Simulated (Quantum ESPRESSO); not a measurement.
Consider LaS (Fm-3m).

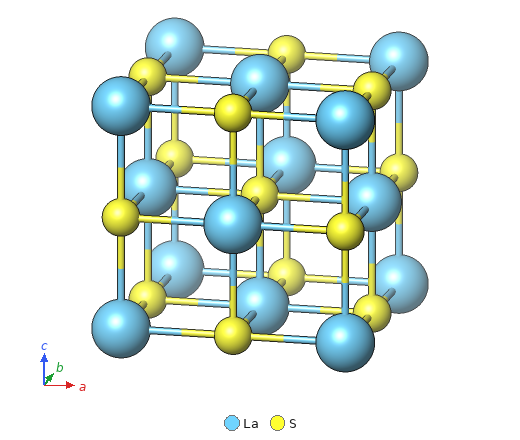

The structure (lanthanum blue, sulfur yellow). Some periodic images of atoms are drawn too.

```
La S
1.0
     0.00000    2.92700    2.92700
     2.92700    0.00000    2.92700
     2.92700    2.92700    0.00000
La S
1 1
Direct
  0.00000 0.00000 0.00000
  0.50000 0.50000 0.50000
```

Absorber: atom 2, with 6 La at 2.93 Å (octahedral, site symmetry m-3m). Method: Quantum ESPRESSO XSpectra, PBEsol, excited-electron core hole (neutral cell), 8-atom cell with 5.9 Å between holes, 5×5×5 k points, dipole transitions, Lorentzian half width 0.3 eV up to 4 eV, rising linearly to 2.5 eV at 25 eV, without spin-orbit coupling.

**Question.** Predict the near-edge structure at the S K edge.

Main maxima up to 24 eV above the zero (height): 2.5 eV (2.55), 4.4 eV (1.68), 6.2 eV (1.29) and 12.7 eV (0.88). A K edge sees empty p states on the absorber. The total-energy difference is 2479.73 eV. One term is added: -16.94 eV, since the hole is spin-paired here and a spin-polarised one costs that much less in the free atom (computed apart). The photon energy is then 2462.79 eV. The functional leaves an error in such absolute values: in the free atom PBEsol prices this hole 4.4 eV below PBE (computed apart), and PBE is itself good to a few eV.

The S K spectrum (energy from the energy zero of the input (xe0, at the border of filled and empty states); intensity scaled to a mean of 1 over the first 20 eV; the points at xe0, where the cut of filled states can leave a spike, are interpolated):

| E (eV) | intensity |
| --- | --- |
| -2.0 | 0.05 |
| -0.5 | 0.13 |
| 1.0 | 0.71 |
| 2.5 | 2.53 |
| 4.0 | 1.21 |
| 5.5 | 1.06 |
| 7.0 | 1.00 |
| 8.5 | 0.83 |
| 10.0 | 0.78 |
| 11.5 | 0.85 |
| 13.0 | 0.88 |
| 14.5 | 0.80 |
| 16.0 | 0.85 |
| 17.5 | 0.88 |
| 19.0 | 0.92 |
| 20.5 | 0.96 |
| 22.0 | 1.03 |
| 23.5 | 1.13 |
| 25.0 | 1.14 |
| 26.5 | 1.03 |
| 28.0 | 0.94 |
| 29.5 | 0.89 |
| 31.0 | 0.87 |

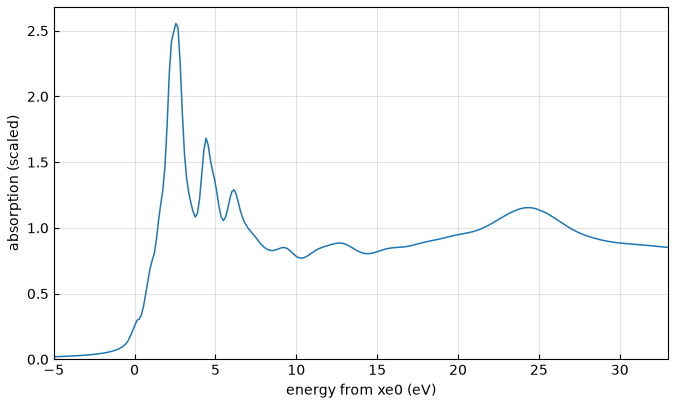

The S K edge.

The primitive cell holds an odd number of electrons, so a spin-paired run has to come out metallic; that is right for a metal, but some such compounds are magnetic or distorted insulators. The holes are only 5.9 Å apart, so the shape is probably not converged with cell size; no larger cell was run here. The structure is a published determination, not relaxed.

Measured cost of the runs behind these results (PBEsol, LaS, cutoff 75 Ry), on shared hosts:

| program | run | atoms | k-mesh | core hole | hardware | wall time |
| --- | --- | --- | --- | --- | --- | --- |
| Quantum ESPRESSO's pw.x | SCF | 2 | 8×8×8 | – | 4 MPI ranks of Intel Xeon Platinum 8124M at 3.00GHz (Skylake/Cascade Lake) | 27 s |
| Quantum ESPRESSO's pw.x | SCF | 8 | 5×5×5 | XCH | 4 MPI ranks of Intel Xeon Platinum 8124M at 3.00GHz (Skylake/Cascade Lake) | 1.8 min |
| Quantum ESPRESSO's xspectra.x | a stored spectrum broadened anew | 8 | 5×5×5 | XCH | 1 thread of Intel Xeon Platinum 8124M at 3.00GHz (Skylake/Cascade Lake) | 2.6 s |

Each time is that of one step. Some steps read the files of earlier runs, which need not all be listed here.

[Banner, clock and machine lines of the logs are left out without a mark of their own.]

[Logs are printed without paths, hosts, clocks, repeated set-up lines and the standing remarks that a program may print on its own settings, such as how far it seeks lower states.]

[Hosts, paths, dates, database ids (printed as entryN), source tags and the programs' standing remarks are cut or masked in the printed files.]

[Lists of maxima count a maximum above −3 eV only where it reaches 4 % of the highest in the window and stands out from its surroundings by 2 % of it (1.5 % where it reaches 55 %); shoulders and weaker maxima are passed over, and of the rest the first, up to two pre-edge ones and the few strongest are named.]

[This study's Quantum ESPRESSO runs used version 7.5.]
